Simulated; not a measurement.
**Lattice dynamics of BaO (Fm-3m)**

How does BaO (Fm-3m) vibrate, and is this structure a minimum?

Method: DFT PBE, scalar-relativistic, plane waves, PAW.

The database entry behind the starting cell differs from later determinations by our own check (0.1 to 0.3 % short, probably kX units), so it need not match the best structure at ambient conditions.

## (1) Set-up

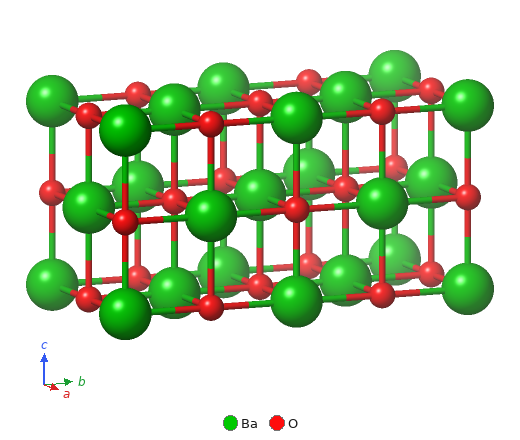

The cell as given, slightly off an axis (barium green, oxygen red). 1×2×1 cells are drawn. This picture shows the conventional cell, with its axes. Some periodic images of atoms are drawn too.

## (2) Bringing the structure to rest

The cell and atoms are relaxed, since residual forces and stress would shift the frequencies.

input.yaml

```yaml
crystal:
  lattice:
    - [0.0, 2.7615, 2.7615]
    - [2.7615, 0.0, 2.7615]
    - [2.7615, 2.7615, 0.0]
  atoms:
    - { symbol: Ba, position: [0.0, 0.0, 0.0] }
    - { symbol: O, position: [0.5, 0.5, 0.5] }
kpoints:
  mp_grid: { grid: [8, 8, 8] }
hamiltonian:
  xc: pbe
scf:
  occupations: { method: gaussian, width: 0.02 }
output:
  forces: true
  stress: true
  eigenvalues: true
relax:
  adjacent_minimum: "off"
  f_tol: 0.005
  max_steps: 80
  cell: { stress_tol: 0.05 }
```

Run with:

```console
$ dft run input.yaml --threads 4 --pin off --max-ram 7168MiB --backend cpu --events-out ev --progress --plain --runs-dir out
```

Numbers of over 12 decimals in the logs are rounded to 6 here.

The log of the run:

```text
Engine: dft, aarch64-unknown-linux-gnu
Pseudopotentials: kind: paw
Pseudopotential: Ba, paw, valence charge 10, recommended cutoff 420 eV (normal), Ba.paw
Pseudopotential: O, paw, valence charge 6, recommended cutoff 420 eV (normal), O.paw
Functional definition: PBE
  parameter kappa = 0.804
  parameter beta = 0.066725
  exchange = pbe_x(kappa = kappa, mu = beta*pi^2/3)
  correlation = pbe_c(beta = beta)
Crystal: 2 atoms, lattice volume = 42.118 Å³
Basis set: ecut = 420 eV, 869 PW (Γ), exchange–correlation on 54×54×54 points (8 copies of the dense FFT grid, shifted against one another)
Bands: 12, of which v1, the nominal top of the filled ones, is band 8 counted from 1 (7 counted from 0)
Symmetry: 48 space group operations
Space group: Fm-3m (ITA 225), of the structure as read, at distance tolerance 3.5e-5 Å
k-points: 29 of 512
Non-local potential: Ba, projectors of the file, l = 0: 3, l = 1: 2, l = 2: 2, l = 3: 2
Non-local potential: O, projectors of the file, l = 0: 2, l = 1: 2, l = 2: 1
PAW form: soft (Blöchl's): semilocal exchange-correlation on the pseudo side does not see the compensation charge
PAW one-centre angular grid: Ba, 194 points (default); XC on 64 Gauss nodes
PAW one-centre angular grid: O, 110 points (default); XC on 64 Gauss nodes
Initial density: superposition of atomic densities (neutral atoms: chi_scale 0, normalization atom), corrected by the library's trained network
Initial wavefunctions: pseudopotential atomic-orbital guess
Functional: x = pbe(κ = 0.804, μ = 0.219515), c = pbe(β = 0.066725)
SCF iter   1: F=—  HF=-6519.538881 eV  |F-HF|=—  |Δ(HF+E_count)|=         —  Δρ=5.57e-4  dr2=4.19e-5  ethr=1.77e-3  ⟨swp⟩=8.7  Hψ=2890  notcnv=0
preconditioner: auto → none  [insulator: Δε(μ)=1.995 eV  Ē_g=13.305 eV  σ=0.020 eV  W_gap=1.00  n_scr=14 (ndim 8)  ℏωp=21.4 eV  f_vac=0.000  D(μ)=0.00/eV (n_scr^D=0)  ε∞_Penn≈3.6]
SCF iter   2: F=—  HF=-6519.539174 eV  |F-HF|=—  |Δ(HF+E_count)|=   2.93e-4  Δρ=9.72e-4  dr2=4.85e-4  ethr=2.62e-7  ⟨swp⟩=2.6  Hψ=965  notcnv=0
SCF iter   3: F=—  HF=-6519.539151 eV  |F-HF|=—  |Δ(HF+E_count)|=   2.30e-5  Δρ=5.09e-4  dr2=1.42e-4  ethr=2.62e-7  ⟨swp⟩=2.0  Hψ=475  notcnv=0
SCF iter   4: F=—  HF=-6519.539189 eV  |F-HF|=—  |Δ(HF+E_count)|=   3.86e-5  Δρ=2.16e-4  dr2=2.18e-5  ethr=2.62e-7  ⟨swp⟩=2.0  Hψ=555  notcnv=0
SCF iter   5: F=—  HF=-6519.539186 eV  |F-HF|=—  |Δ(HF+E_count)|=   3.24e-6  Δρ=1.10e-4  dr2=6.04e-6  ethr=1.36e-7  ⟨swp⟩=1.0  Hψ=348  notcnv=0
SCF iter   6: F=—  HF=-6519.539185 eV  |F-HF|=—  |Δ(HF+E_count)|=   1.05e-6  Δρ=3.57e-5  dr2=6.45e-7  ethr=3.77e-8  ⟨swp⟩=1.9  Hψ=394  notcnv=0
SCF iter   7: F=-6519.539185 eV  HF=-6519.539185 eV  |F-HF|=6.73e-8  |Δ(HF+E_count)|=   9.86e-8  Δρ=1.22e-5  dr2=7.65e-8  ethr=6.25e-10  ⟨swp⟩=3.2  Hψ=1317  notcnv=0
SCF 1 converged in 7 iterations: F = -6519.539185 eV  dr2 = 7.65e-8
  greatest PAW one-centre occupation: 0.955 electrons in one spin orbital (limit 2), on the Ba atom at site 0 (counted from 0), in its partial waves of l = 0
relax step   1: F+E_penalty+E_count = -6519.53918494 eV  Δ(F+E_penalty+E_count) = +0.000e0 eV  max|allowed force component| = 1.714e-29 eV/Å  Δτ_max = 0.0000 Å  P = +2.014 GPa  Ω = 42.118 Å³  (7 SCF iters, dr2 threshold 1.00e-7 eV, accepted)
Crystal: 2 atoms, lattice volume = 45.507 Å³
Basis set: ecut = 420 eV, 893 PW (Γ), exchange–correlation on 54×54×54 points (8 copies of the dense FFT grid, shifted against one another)
Initial density: handed on by an earlier stage of this run
Initial wavefunctions: those handed on with the density
iter 1 solved again at ethr=7.14e-6 eV; its pass at ethr=3.10e-3 eV (dr2=1.14e-3 eV) is discarded
SCF iter   1: F=—  HF=-6519.513070 eV  |F-HF|=—  |Δ(HF+E_count)|=         —  Δρ=2.36e-3  dr2=1.17e-3  ethr=7.14e-6  ⟨swp⟩=2.4  Hψ=3641  notcnv=0
preconditioner: auto → none  [insulator: Δε(μ)=2.265 eV  Ē_g=13.063 eV  σ=0.020 eV  W_gap=1.00  n_scr=14 (ndim 8)  ℏωp=20.6 eV  f_vac=0.011  D(μ)=0.00/eV (n_scr^D=0)  ε∞_Penn≈3.5]
SCF iter   2: F=—  HF=-6519.514428 eV  |F-HF|=—  |Δ(HF+E_count)|=   1.36e-3  Δρ=1.18e-3  dr2=4.62e-4  ethr=7.14e-6  ⟨swp⟩=2.8  Hψ=655  notcnv=0
SCF iter   3: F=—  HF=-6519.514995 eV  |F-HF|=—  |Δ(HF+E_count)|=   5.67e-4  Δρ=1.26e-3  dr2=6.89e-4  ethr=2.89e-6  ⟨swp⟩=2.7  Hψ=641  notcnv=0
SCF iter   4: F=—  HF=-6519.515050 eV  |F-HF|=—  |Δ(HF+E_count)|=   5.53e-5  Δρ=1.17e-4  dr2=5.63e-6  ethr=2.89e-6  ⟨swp⟩=2.3  Hψ=582  notcnv=0
SCF iter   5: F=—  HF=-6519.515053 eV  |F-HF|=—  |Δ(HF+E_count)|=   2.63e-6  Δρ=1.47e-5  dr2=1.19e-7  ethr=3.52e-8  ⟨swp⟩=2.1  Hψ=544  notcnv=0
SCF iter   6: F=-6519.515053 eV  HF=-6519.515053 eV  |F-HF|=1.77e-9  |Δ(HF+E_count)|=   6.44e-8  Δρ=2.04e-6  dr2=1.31e-9  ethr=7.41e-10  ⟨swp⟩=5.0  Hψ=2092  notcnv=0
SCF 2 converged in 6 iterations: F = -6519.515053 eV  dr2 = 1.31e-9
relax step   2: F+E_penalty+E_count = -6519.51505309 eV  Δ(F+E_penalty+E_count) = +2.413e-2 eV  max|allowed force component| = 9.433e-30 eV/Å  Δτ_max = 0.0000 Å  P = -3.403 GPa  Ω = 45.507 Å³  energy of the carried Pulay correction = -5.739e-3 eV  (6 SCF iters, dr2 threshold 2.00e-7 eV, rejected (line search))
Crystal: 2 atoms, lattice volume = 43.317 Å³
iter 1 solved again at ethr=2.37e-6 eV; its pass at ethr=3.10e-3 eV (dr2=3.79e-4 eV) is discarded
SCF iter   1: F=—  HF=-6519.543268 eV  |F-HF|=—  |Δ(HF+E_count)|=         —  Δρ=1.45e-3  dr2=4.04e-4  ethr=2.37e-6  ⟨swp⟩=2.3  Hψ=3477  notcnv=0
preconditioner: auto → none  [insulator: Δε(μ)=2.089 eV  Ē_g=13.204 eV  σ=0.020 eV  W_gap=1.00  n_scr=14 (ndim 8)  ℏωp=21.1 eV  f_vac=0.000  D(μ)=0.00/eV (n_scr^D=0)  ε∞_Penn≈3.6]
SCF iter   2: F=—  HF=-6519.543680 eV  |F-HF|=—  |Δ(HF+E_count)|=   4.12e-4  Δρ=7.17e-4  dr2=1.18e-4  ethr=2.37e-6  ⟨swp⟩=2.4  Hψ=547  notcnv=0
SCF iter   3: F=—  HF=-6519.543897 eV  |F-HF|=—  |Δ(HF+E_count)|=   2.17e-4  Δρ=4.71e-5  dr2=1.18e-6  ethr=7.38e-7  ⟨swp⟩=2.0  Hψ=643  notcnv=0
SCF iter   4: F=—  HF=-6519.543896 eV  |F-HF|=—  |Δ(HF+E_count)|=   5.03e-7  Δρ=5.27e-6  dr2=1.48e-8  ethr=7.39e-9  ⟨swp⟩=2.0  Hψ=557  notcnv=0
SCF iter   5: F=—  HF=-6519.543896 eV  |F-HF|=—  |Δ(HF+E_count)|=   3.26e-9  Δρ=1.80e-6  dr2=1.43e-9  ethr=9.26e-11  ⟨swp⟩=2.0  Hψ=578  notcnv=0
SCF iter   6: F=—  HF=-6519.543896 eV  |F-HF|=—  |Δ(HF+E_count)|=  1.08e-10  Δρ=3.55e-7  dr2=2.44e-11  ethr=8.93e-12  ⟨swp⟩=2.1  Hψ=458  notcnv=0
SCF iter   7: F=-6519.543896 eV  HF=-6519.543896 eV  |F-HF|=1.82e-12  |Δ(HF+E_count)|=  1.36e-10  Δρ=5.31e-8  dr2=9.57e-13  ethr=1.00e-12  ⟨swp⟩=6.3  Hψ=1649  notcnv=0
SCF 3 converged in 7 iterations: F = -6519.543896 eV  dr2 = 9.57e-13
relax step   3: F+E_penalty+E_count = -6519.54389644 eV  Δ(F+E_penalty+E_count) = -4.711e-3 eV  max|allowed force component| = 1.338e-29 eV/Å  Δτ_max = 0.0000 Å  P = -0.149 GPa  Ω = 43.317 Å³  energy of the carried Pulay correction = -2.083e-3 eV  (7 SCF iters, accepted)
[...]
relax step   4: F+E_penalty+E_count = -6519.54408232 eV  Δ(F+E_penalty+E_count) = -1.859e-4 eV  max|allowed force component| = 9.926e-30 eV/Å  Δτ_max = 0.0000 Å  P = -0.006 GPa  Ω = 43.233 Å³  energy of the carried Pulay correction = -1.938e-3 eV  (6 SCF iters, dr2 threshold 5.52e-8 eV, accepted)
[...]
relax step   5: F+E_penalty+E_count = -6519.54638146 eV  Δ(F+E_penalty+E_count) = -2.299e-3 eV  max|allowed force component| = 8.562e-30 eV/Å  Δτ_max = 0.0000 Å  P = +0.087 GPa  Ω = 43.233 Å³  stress off target by 8.66e-2 GPa  SCF on the basis re-selected at this cell (its energy is not comparable with the rows above)  (6 SCF iters)
[...]
relax step   6: F+E_penalty+E_count = -6519.54630991 eV  Δ(F+E_penalty+E_count) = +7.155e-5 eV  max|allowed force component| = 1.014e-29 eV/Å  Δτ_max = 0.0000 Å  P = +0.005 GPa  Ω = 43.282 Å³  energy of the carried Pulay correction = -8.581e-5 eV  (6 SCF iters, dr2 threshold 1.88e-8 eV, accepted)
iter 1 solved again at ethr=7.90e-6 eV; its pass at ethr=3.10e-3 eV (dr2=1.26e-3 eV) is discarded
SCF iter   1: F=—  HF=-6519.546326 eV  |F-HF|=—  |Δ(HF+E_count)|=         —  Δρ=8.36e-6  dr2=3.61e-8  ethr=7.90e-6  ⟨swp⟩=2.3  Hψ=3532  notcnv=0
eigensolver tolerance schedule: the retry pair's looser diagonalisation over-reported the residual by 34965.65 of it (diagonalisation noise at an unbounded share of the residual, at the tolerance the schedule requests for it); recorded, not acted on — ethr = c·dr2/N_el stays at c = 1.0e-1
SCF iter   2: F=—  HF=-6519.546325 eV  |F-HF|=—  |Δ(HF+E_count)|=   7.54e-7  Δρ=7.78e-6  dr2=3.08e-8  ethr=2.26e-10  ⟨swp⟩=3.4  Hψ=794  notcnv=0
SCF iter   3: F=—  HF=-6519.546325 eV  |F-HF|=—  |Δ(HF+E_count)|=   5.21e-9  Δρ=3.93e-6  dr2=8.27e-9  ethr=1.92e-10  ⟨swp⟩=1.0  Hψ=348  notcnv=0
SCF iter   4: F=—  HF=-6519.546325 eV  |F-HF|=—  |Δ(HF+E_count)|=   1.61e-9  Δρ=1.12e-6  dr2=6.81e-10  ethr=5.17e-11  ⟨swp⟩=2.1  Hψ=412  notcnv=0
SCF iter   5: F=—  HF=-6519.546325 eV  |F-HF|=—  |Δ(HF+E_count)|=  1.12e-10  Δρ=2.84e-7  dr2=3.16e-11  ethr=4.25e-12  ⟨swp⟩=2.5  Hψ=534  notcnv=0
SCF iter   6: F=-6519.546325 eV  HF=-6519.546325 eV  |F-HF|=1.64e-11  |Δ(HF+E_count)|=  9.09e-13  Δρ=1.87e-7  dr2=1.83e-11  ethr=1.00e-12  ⟨swp⟩=5.2  Hψ=1459  notcnv=0
SCF 7 converged in 6 iterations: F = -6519.546325 eV  dr2 = 1.83e-11
relax step   7: F+E_penalty+E_count = -6519.54632521 eV  Δ(F+E_penalty+E_count) = -1.529e-5 eV  max|allowed force component| = 1.336e-29 eV/Å  Δτ_max = 0.0000 Å  P = +0.006 GPa  Ω = 43.282 Å³  stress off target by 6.34e-3 GPa  SCF on the basis re-selected at this cell (its energy is not comparable with the rows above)  (6 SCF iters)
basis re-selected at this cell: Δ(F+E_penalty+E_count) = -1.529e-5 eV, ΔP = +0.001 GPa vs the last step (what re-selecting the basis moved, of the pressure what is left beyond the Pulay correction that the steps carried, after the strain that the cell walked since its last selection, with what the two solves' SCF thresholds leave and, on support functions, any second-order correction that the steps lacked; it is no m [...]
SCF converged after 6 iterations
Free energy (F): -6519.546325 eV
Harris-Foulkes:  -6519.546325 eV  (|F-HF|=1.64e-11)
Internal energy: -6519.546325 eV  (E = F + TS)
E sigma→0 (E₀):  -6519.546325 eV
Fermi energy:    9.386110 eV
--- Per-component energies (eV) ---
  E_band       = -18.420165
  E_kinetic    = 344.408149
  E_local      = -569.962607  (includes V_loc(G=0)·N_el)
  E_nonlocal   = 104.960355
  E_hartree    = 202.621162
  E_xc         = -243.808264
  E_vxc        = -232.286515  (∫ρ·V_xc dr)
  E_paw        = -5383.345377  (= ΣΔE_a)
  E_vpaw       = -70.784315  (= ΣTr[D̂ρ^β])
  E_aug_tail   = 0.002381  (compensation charges beyond the density's cutoff)
  E_ewald      = -974.422125
  E_smearing   = -0.000000  (= −TS)
  E_closure    = -0.000000  (closes the sum)
  Σ components = -6519.546325   (vs F -6519.546325, Δ=0.00e0)
--- Forces (eV/Å), atoms counted from 1 ---
  atom   1  Ba    -0.00000000     0.00000000     0.00000000
  atom   2  O      0.00000000    -0.00000000     0.00000000
  max |Σ_I F_I| component: 2.59e-29 eV/Å
--- Stress (GPa, compression-positive) ---
        0.006337      -0.000000      -0.000000
       -0.000000       0.006337      -0.000000
        0.000000      -0.000000       0.006337
  P = ⅓ Tr σ = 0.0063 GPa (0.063 kbar)
--- Band table (eV; the first three rows and the last of 29) ---
  k-point 0: bands = [... 4 lower, -2.0342, 7.9371, 7.9371, 7.9371, 11.8532, 13.0896, 13.0896, 13.0896]
  k-point 1: bands = [... 4 lower, -2.0517, 7.6327, 7.7657, 7.7657, 12.4725, 12.8909, 13.3461, 13.3461]
  k-point 2: bands = [... 4 lower, -2.0931, 7.0618, 7.3952, 7.3952, 12.7323, 14.0145, 14.0503, 14.0503]
  k-point 28: bands = [... 4 lower, -2.1106, 7.0589, 8.1341, 8.1341, 12.8757, 12.8757, 15.1451, 17.5658]
--- Relaxed structure (5 steps of the walk, 4 accepted, 2 SCFs on fresh bases) ---
  F+E_penalty+E_count = -6519.54632521 eV   max|allowed force component| = 1.336e-29 eV/Å   (the final SCF, on the basis selected at the relaxed cell)
  cell:  # Å, volume = 43.2825 Å³
    - [0, 2.786725, 2.786725]
    - [2.786725, 0, 2.786725]
    - [2.786725, 2.786725, 0]
  atoms:
    - { symbol: Ba, position: [0, 0, 0] }
    - { symbol: O, position: [0.5, 0.5, 0.5] }
```

Wall time 2.4 s (4 threads of Arm Neoverse V2, shared host); peak memory 0.32 GiB; 7.9 s of CPU time.

Relaxation path:

```
step  energy less that of the first step (eV)  largest force component (eV/Å)  pressure (GPa)  volume (Å³)
   1                                   0.0000                          0.0000            2.01        42.12
   2                                   0.0241                          0.0000           -3.40        45.51
   3                                  -0.0047                          0.0000           -0.15        43.32
   4                                  -0.0049                          0.0000           -0.01        43.23
  5*                                  -0.0072                          0.0000            0.09        43.23
   6                                  -0.0071                          0.0000            0.01        43.28
  7*                                  -0.0071                          0.0000            0.01        43.28
```

Relaxation steps marked * repeat the geometry before them on a plane-wave basis chosen anew for their cell, so energy and pressure can jump there. Relaxation step 2 was tried and not accepted.

The run keeps the 48 symmetry operations that it works with, so distortions that break them were not tested.

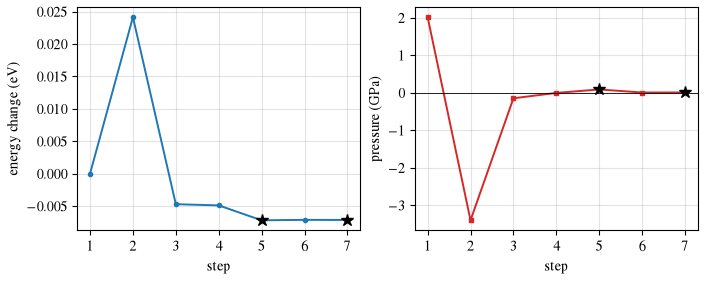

Energy and pressure along the relaxation. Stars mark steps on a basis chosen anew.

```csv
"conventional cell, symmetrised",before,after,change
a (Å),5.523,5.573,+0.9 %
b (Å),5.523,5.573,+0.9 %
c (Å),5.523,5.573,+0.9 %
volume (Å³/atom),21.06,21.64,+2.8 %
```

The relaxed structure:

```
Ba O
1.0
     0.00000    2.78672    2.78672
     2.78672    0.00000    2.78672
     2.78672    2.78672    0.00000
Ba O
1 1
Direct
  0.00000 0.00000 0.00000
  0.50000 0.50000 0.50000
```

This step gave:

```yaml
pressure: 0.006337 GPa
gap_on_the_k_mesh: 2.101 eV
volume_per_atom: 21.64 Å³
direct_gap_on_mesh: 2.101 eV
```

In this step the volume went from 21.06 to 21.64 Å³/atom.

## (3) Tight relaxation

Phonons need a cell at rest on their own settings, so the relaxation is repeated with tight tolerances on forces and stress, using the mesh and the filling of the phonon run that follows.

input.yaml

```yaml
crystal:
  lattice:
    - [0.0, 2.7867247204, 2.7867247204]
    - [2.7867247204, 0.0, 2.7867247204]
    - [2.7867247204, 2.7867247204, 0.0]
  atoms:
    - { symbol: Ba, position: [0.0, 0.0, 0.0] }
    - { symbol: O, position: [0.5, 0.5, 0.5] }
kpoints:
  mp_grid: { grid: [8, 8, 8] }
hamiltonian:
  xc: pbe
scf:
  occupations: { method: fixed }
output:
  forces: true
  stress: true
  eigenvalues: true
  write_density: true
  write_potential: true
  elf: true
  volumetric_format: npy
relax:
  adjacent_minimum: "off"
  f_tol: 0.001
  max_steps: 60
  cell: { stress_tol: 0.01 }
```

The log of the run:

```text
[...]
Crystal: 2 atoms, lattice volume = 43.282 Å³
Basis set: ecut = 420 eV, 869 PW (Γ), exchange–correlation on 54×54×54 points (8 copies of the dense FFT grid, shifted against one another)
Bands: 12, of which v1, the nominal top of the filled ones, is band 8 counted from 1 (7 counted from 0)
Symmetry: 48 space group operations
[...]
k-points: 29 of 512
[...]
k-point 28: bands = [... 4 lower, -2.1106, 7.0589, 8.1341, 8.1341, 12.8757, 12.8757, 15.1451, 17.5658]
--- Relaxed structure (1 steps of the walk, 1 accepted, 1 SCFs on fresh bases) ---
[...]
cell:  # Å, volume = 43.2825 Å³
    - [0.0, 2.7867247204, 2.7867247204]
    - [2.7867247204, 0.0, 2.7867247204]
    - [2.7867247204, 2.7867247204, 0.0]
  atoms:
    - { symbol: Ba, position: [0.0, 0.0, 0.0] }
    - { symbol: O, position: [0.5, 0.5, 0.5] }
[key lines of the parts left out:]
SCF converged after 8 iterations
Free energy (F): -6519.546325 eV
Fermi energy:    8.335784 eV
P = ⅓ Tr σ = 0.0063 GPa (0.063 kbar)
```

Elapsed: 0.89 s, on 4 threads; peak memory 0.31 GiB.

Little changed from the start: no atom moved by 0.005 Å and no cell edge by 0.1 %.

Numbers from this step:

```
pressure : 0.006323 GPa
```

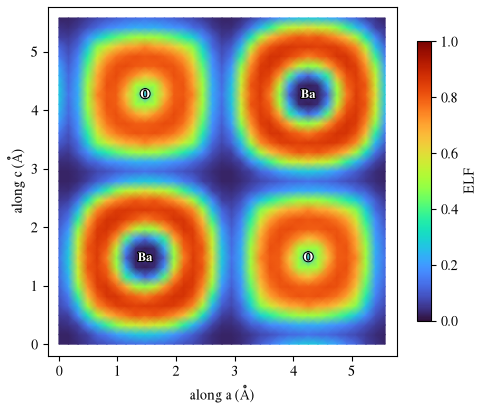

ELF in the ac plane of the conventional cell at fractional y = 0.000, with atoms of Ba and O within 0.2 Å of it. It is the smooth field of the valence electrons, not physical close to the nuclei. The map starts off the cell's origin, so that atoms lie inside it.

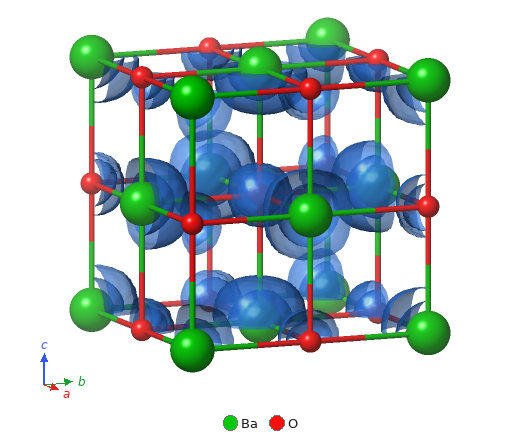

Surface of ELF = 0.8.

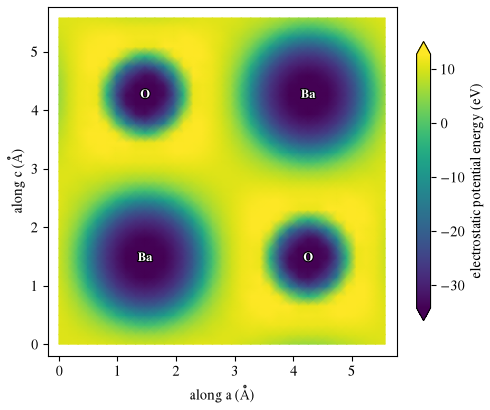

Electrostatic potential energy in the ac plane of the conventional cell at fractional y = 0.000, with atoms of Ba and O within 0.2 Å of it. With pseudopotentials it is smooth inside the atoms' cores, unlike the true potential. The map starts off the cell's origin, so that atoms lie inside it.

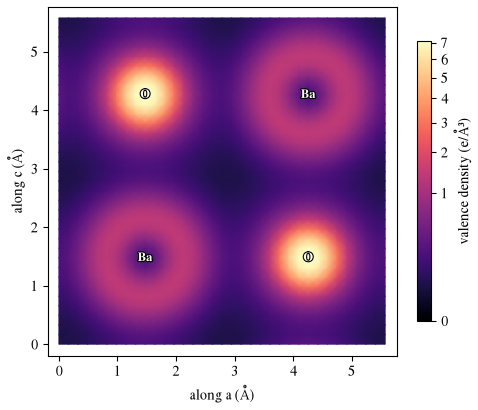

Valence density in the ac plane of the conventional cell at fractional y = 0.000, with atoms of Ba and O within 0.2 Å of it. It is the smooth field of the valence electrons, not physical close to the nuclei. The map starts off the cell's origin, so that atoms lie inside it. The colour scale is stretched toward low values.

The forces vanish by symmetry and the pressure is 0.006 GPa, within the tolerances set. The cell now holds 21.64 Å³/atom.

(Continued in part 2 of 2.)

[Logs are printed without paths, hosts, clocks, repeated set-up lines and the standing remarks that a program may print on its own settings, such as how far it seeks lower states.]

[Hosts, paths, dates, database ids (printed as entryN), source tags and the programs' standing remarks are cut or masked in the printed files.]
